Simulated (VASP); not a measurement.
# LaC2: structure and properties in VASP, part 2 of 6

Wanted: the relaxed cell of LaC2 and its properties. The start is a cell from a database of measured crystal structures.

VASP 6.6.1; r2SCAN with rVV10; plane waves and PAW (La, C).

Still holding for the runs below: This run has no spin polarisation. Its electron count is odd, so without a moment it is a metal by construction. The k-mesh is coarse for a metal.

So far. Step 2 (Full relaxation (r2SCAN + rVV10)): It ends with a largest force of 0.002 eV/Å and a pressure of 0.01 GPa. The volume lies -0.1 % from that of the database's start, which holds the thermal and zero-point expansion of its experiment.

## (3) Single point with fields (r2SCAN + rVV10)

The relaxed cell gets a fresh self-consistent run, on a basis set for its own volume, to fix the density and to check the remaining stress.

Input file INCAR:

```
SYSTEM = LaC2
PREC = Accurate
ENCUT = 520
EDIFF = 1E-06
NELM = 100
ISMEAR = 0
SIGMA = 0.05
LREAL = .FALSE.
ALGO = Normal
METAGGA = R2SCAN
LUSE_VDW = .TRUE.
IVDW_NL = 2
BPARAM = 11.95
CPARAM = 0.0093
LASPH = .TRUE.
NBANDS = 15
LORBIT = 11
LWAVE = .FALSE.
LCHARG = .TRUE.
ISIF = 2
LELF = .TRUE.
LVHAR = .TRUE.
```

Input file POSCAR:

```
LaC2
1.0
   -1.9661423123      1.9661423123      3.2842433333
    1.9661423123     -1.9661423123      3.2842433333
    1.9661423123      1.9661423123     -3.2842433333
La C
1 2
Direct
    0.0000000000      0.0000000000      0.0000000000
    0.4017310197      0.4017310197      0.0000000000
    0.5982689803      0.5982689803      0.0000000000
```

Input file KPOINTS:

```
Automatic mesh
0
Gamma
7 7 7
0 0 0
```

Potentials, in the order of the species: La and C (PBE family, release 64).

Launch:

```bash
> mpirun -np 2 vasp_std
```

The log of the run:

```text
[banner, memory and clock lines left out]
running    2 mpi-ranks, on    1 nodes
 distrk:  each k-point on    2 cores,    1 groups
 distr:  one band on    1 cores,    2 groups

 POSCAR found type information on POSCAR LaC
 POSCAR found :  2 types and       3 ions
 [... a notice as in an earlier step ...]

 [... a notice as in an earlier step ...]

 LDA part: xc-table for (None), standard interpolation
|                                                                             |
|           W    W    AA    RRRRR   N    N  II  N    N   GGGG   !!!           |
|           W    W   A  A   R    R  NN   N  II  NN   N  G    G  !!!           |
|           W    W  A    A  R    R  N N  N  II  N N  N  G       !!!           |
|           W WW W  AAAAAA  RRRRR   N  N N  II  N  N N  G  GGG   !            |
|           WW  WW  A    A  R   R   N   NN  II  N   NN  G    G                |
|           W    W  A    A  R    R  N    N  II  N    N   GGGG   !!!           |
|                                                                             |
|     The number of bands has been changed from the values supplied in        |
|     The orbitals not found in the WAVECAR file will be initialized with     |
|     random numbers, which is usually adequate. For correlated               |
|     calculations, however, you should redo the groundstate calculation.     |
|     I found NBANDS = 15. Now, NBANDS = 16.                                  |
|                                                                             |

 POSCAR, INCAR and KPOINTS ok, starting setup
 FFT: planning ... GRIDC
 FFT: planning ... GRID_SOFT
 FFT: planning ... GRID
 WAVECAR not read
 entering main loop
       N       E                     dE             d eps       ncg     rms          rms(c)
Total rVV10 correction in eV:      0.2768346    19.4986125
DAV:   1     0.130724418760E+03    0.13072E+03   -0.73551E+03  1296   0.160E+03
DAV:   2    -0.347467185565E+02   -0.16547E+03   -0.15636E+03  1808   0.252E+02
DAV:   3    -0.565615153004E+02   -0.21815E+02   -0.20622E+02  2112   0.116E+02
DAV:   4    -0.574660610772E+02   -0.90455E+00   -0.90306E+00  2032   0.230E+01
DAV:   5    -0.575203978600E+02   -0.54337E-01   -0.54327E-01  1952   0.473E+00    0.785E+00
Total rVV10 correction in eV:      0.3037152    19.4986126
DAV:   6    -0.503073634728E+02    0.72130E+01   -0.68598E+00  2144   0.176E+01    0.422E+00
Total rVV10 correction in eV:      0.3210132    19.4986126
DAV:   7    -0.502811952407E+02    0.26168E-01   -0.19480E+00  2168   0.886E+00    0.219E+00
Total rVV10 correction in eV:      0.3245671    19.4986145
DAV:   8    -0.503141771936E+02   -0.32982E-01   -0.51310E-01  2232   0.601E+00    0.834E-01
Total rVV10 correction in eV:      0.3300699    19.4986739
DAV:   9    -0.502911375441E+02    0.23040E-01   -0.10681E-01  2120   0.234E+00    0.237E-01
Total rVV10 correction in eV:      0.3309085    19.4987524
DAV:  10    -0.502911084412E+02    0.29103E-04   -0.18149E-02  2224   0.110E+00    0.112E-01
Total rVV10 correction in eV:      0.3316017    19.4988273
DAV:  11    -0.502916313053E+02   -0.52286E-03   -0.74778E-04  2144   0.238E-01    0.663E-02
Total rVV10 correction in eV:      0.3316173    19.4988409
DAV:  12    -0.502915711104E+02    0.60195E-04   -0.54239E-04  2232   0.200E-01    0.217E-02
Total rVV10 correction in eV:      0.3317244    19.4988589
DAV:  13    -0.502916174516E+02   -0.46341E-04   -0.98049E-05  2272   0.715E-02    0.878E-03
Total rVV10 correction in eV:      0.3317638    19.4988676
DAV:  14    -0.502916369195E+02   -0.19468E-04   -0.56316E-05  1904   0.474E-02    0.653E-03
Total rVV10 correction in eV:      0.3317602    19.4988646
DAV:  15    -0.502916272777E+02    0.96418E-05   -0.17771E-05  2184   0.395E-02    0.599E-03
Total rVV10 correction in eV:      0.3317428    19.4988519
DAV:  16    -0.502916005504E+02    0.26727E-04   -0.28749E-05  1456   0.345E-02    0.104E-02
Total rVV10 correction in eV:      0.3317910    19.4989101
DAV:  17    -0.502917691352E+02   -0.16858E-03   -0.28983E-04  1712   0.125E-01    0.173E-02
Total rVV10 correction in eV:      0.3317541    19.4988748
DAV:  18    -0.502917125162E+02    0.56619E-04   -0.85936E-05  1952   0.839E-02    0.183E-03
Total rVV10 correction in eV:      0.3317595    19.4988773
DAV:  19    -0.502917176195E+02   -0.51033E-05   -0.10819E-05  2280   0.226E-02    0.369E-03
Total rVV10 correction in eV:      0.3317562    19.4988755
DAV:  20    -0.502917142552E+02    0.33643E-05   -0.13694E-06  1824   0.114E-02    0.177E-03
Total rVV10 correction in eV:      0.3317533    19.4988724
DAV:  21    -0.502917701807E+02   -0.55925E-04   -0.60706E-04  1920   0.202E-01    0.225E-02
Total rVV10 correction in eV:      0.3317621    19.4988788
DAV:  22    -0.502917137041E+02    0.56477E-04   -0.60459E-04  2048   0.229E-01    0.221E-03
Total rVV10 correction in eV:      0.3317586    19.4988768
DAV:  23    -0.502917160360E+02   -0.23319E-05   -0.47697E-05  1928   0.353E-02    0.329E-03
Total rVV10 correction in eV:      0.3317544    19.4988705
DAV:  24    -0.502932268871E+02   -0.15109E-02   -0.15165E-02  1920   0.101E+00    0.113E-01
Total rVV10 correction in eV:      0.3317843    19.4988919
DAV:  25    -0.502915961570E+02    0.16307E-02   -0.13128E-02  2000   0.103E+00    0.134E-02
Total rVV10 correction in eV:      0.3317518    19.4988558
DAV:  26    -0.502916009317E+02   -0.47747E-05   -0.14340E-03  2144   0.190E-01    0.821E-03
Total rVV10 correction in eV:      0.3317644    19.4988680
DAV:  27    -0.502916370494E+02   -0.36118E-04   -0.81837E-05  2016   0.714E-02    0.590E-03
Total rVV10 correction in eV:      0.3317701    19.4988759
DAV:  28    -0.502917130326E+02   -0.75983E-04   -0.20707E-05  2232   0.515E-02    0.355E-03
Total rVV10 correction in eV:      0.3317710    19.4988766
DAV:  29    -0.502917146851E+02   -0.16525E-05   -0.14043E-06  1456   0.668E-03    0.462E-03
Total rVV10 correction in eV:      0.3317713    19.4988779
DAV:  30    -0.502917171362E+02   -0.24512E-05   -0.17406E-07   848   0.525E-03    0.546E-03
Total rVV10 correction in eV:      0.3317713    19.4988779
DAV:  31    -0.502917170957E+02    0.40550E-07   -0.72007E-08   720   0.338E-03
Total rVV10 correction in eV:      0.3317551    19.4988722
Total rVV10 correction in eV:      0.3317716    19.4988790
   1 F= -.50291717E+02 E0= -.50290854E+02  d E =-.172645E-02
```

It took 3.2 min on 2 MPI ranks of AMD EPYC 7R43, shared host; peak memory 0.44 GiB; 6.4 min of CPU time.

OUTCAR, selected parts (step 3):

```text
  LATTYP: Found a body centered tetragonal cell.
 ALAT       =     3.9322846246
 C/A-ratio  =     1.6703996007

The static configuration has the point symmetry D_4h.

 Found     40 irreducible k-points:

   k-points           NKPTS =     40   k-points in BZ     NKDIM =     40   number of bands    NBANDS=     16

   ENCUT  =  520.0 eV  38.22 Ry    6.18 a.u.   8.00  8.00  8.00*2*pi/ulx,y,z

   NELECT =      19.0000    total number of electrons

 E-fermi :   7.4789

 k-point     1 :       0.0000    0.0000    0.0000
  band No.  band energies     occupation
    ...
      7       2.3265      2.00000
      8       4.0038      2.00000
      9       4.0038      2.00000
     10       7.3716      1.99758
     11       7.3716      1.99758
     12       8.1415      0.00000
     13       9.7012      0.00000
     14      10.3741      0.00000
     15      10.4289      0.00000
     16      10.4462      0.00000

 k-point     2 :       0.1429    0.0000   -0.0000
  band No.  band energies     occupation
    ...
      6       1.3024      2.00000
      7       2.9595      2.00000
      8       3.6765      2.00000
      9       3.7045      2.00000
     10       7.4687      1.22710
     11       7.6604      0.00000
     12       8.4542      0.00000
     13       9.9236      0.00000
     14      10.3653      0.00000
     15      10.4111      0.00000
    ...

  Total        0.0023536      0.0023536     -0.0022369      0.0000000      0.0000000      0.0000000
  in kB        0.0742550      0.0742550     -0.0705712      0.0000000      0.0000000      0.0000000
  external PRESSURE =       0.0259796 kB  Pullay stress =       0.0000000 kB

 POSITION                                       TOTAL-FORCE (eV/Angst)
 -----------------------------------------------------------------------------------
      0.00000      0.00000      0.00000         0.000000      0.000000     -0.000000
      0.00000      0.00000      2.63876        -0.000000     -0.000000      0.000709
      0.00000      0.00000      3.92972         0.000000      0.000000     -0.000709
 -----------------------------------------------------------------------------------
    total drift:                               -0.000000     -0.000000      0.000000

  FREE ENERGIE OF THE ION-ELECTRON SYSTEM (eV)
  ---------------------------------------------------
  free  energy   TOTEN  =       -50.2917170957 eV

  energy  without entropy=      -50.2899906464  energy(sigma->0) =      -50.29085387

 total charge
# of ion       s       p       d       f       tot
--------------------------------------------------
    1        1.986   5.709   0.621   0.150   8.467
    2        0.932   1.574   0.000   0.000   2.506
    3        0.932   1.574   0.000   0.000   2.506
--------------------------------------------------
tot          3.851   8.857   0.621   0.150  13.479

[... 3 parts as in an earlier step ...]

[... 7 further parts left out ...]
```

Numbers from this step:

| Quantity | Value |
| --- | --- |
| SCF cycles | 31 |
| bands | 16 |
| pressure | 0.002598 GPa |

Valence electrons inside each PAW sphere by angular momentum. Sphere charges, by row:

```
atom  s (e)  p (e)  d (e)  f (e)  tot (e)
 La1  1.986  5.709  0.621   0.15    8.467
  C2  0.932  1.574      0      0    2.506
  C3  0.932  1.574      0      0    2.506
```

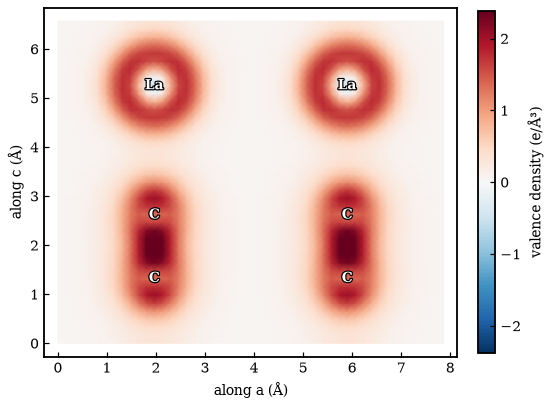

Valence density in the ac plane of the conventional cell at fractional y = 0.000, with atoms of La and C within 0.2 Å of it. It is the smooth field of the valence electrons, not physical close to the nuclei. The map starts off the cell's origin, so that atoms lie inside it.

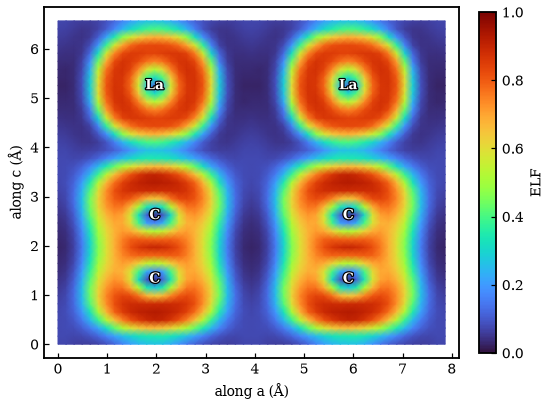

ELF in the ac plane of the conventional cell at fractional y = 0.000, with atoms of La and C within 0.2 Å of it. It is the smooth field of the valence electrons, not physical close to the nuclei. The map starts off the cell's origin, so that atoms lie inside it.

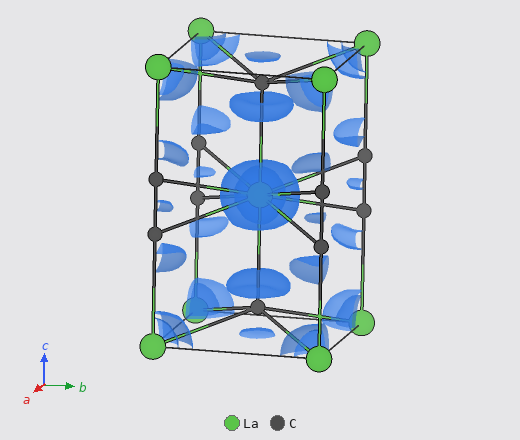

Surface of ELF = 0.84.

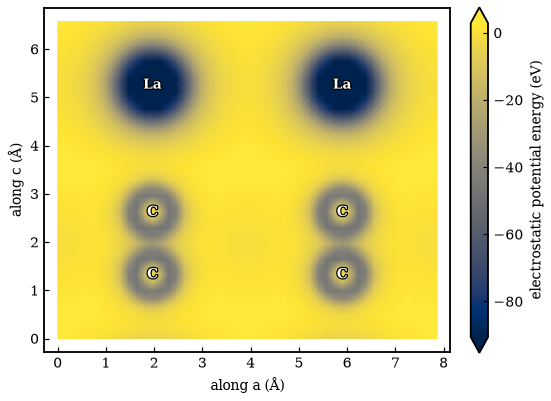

Electrostatic potential energy in the ac plane of the conventional cell at fractional y = 0.000, with atoms of La and C within 0.2 Å of it. With pseudopotentials it is smooth inside the atoms' cores, unlike the true potential. The map starts off the cell's origin, so that atoms lie inside it.

In this run the pressure is 0.00 GPa, small enough to go on.

(Continued in part 3 of 6.)

[Lines on the potential files, build, host, timing and source positions are cut from VASP's logs without a mark.]

[Logs are printed without paths, hosts, clocks, repeated set-up lines and the standing remarks that a program may print on its own settings, such as how far it seeks lower states.]

[Hosts, paths, dates, database ids (printed as entryN), source tags and the programs' standing remarks are cut or masked in the printed files.]

[A measured line is paired with the nearest computed mode of its activity, which favours agreement.]

[In band tables of VASP the shares of atoms and orbitals are scaled to a sum of 1 inside the atoms' spheres.]
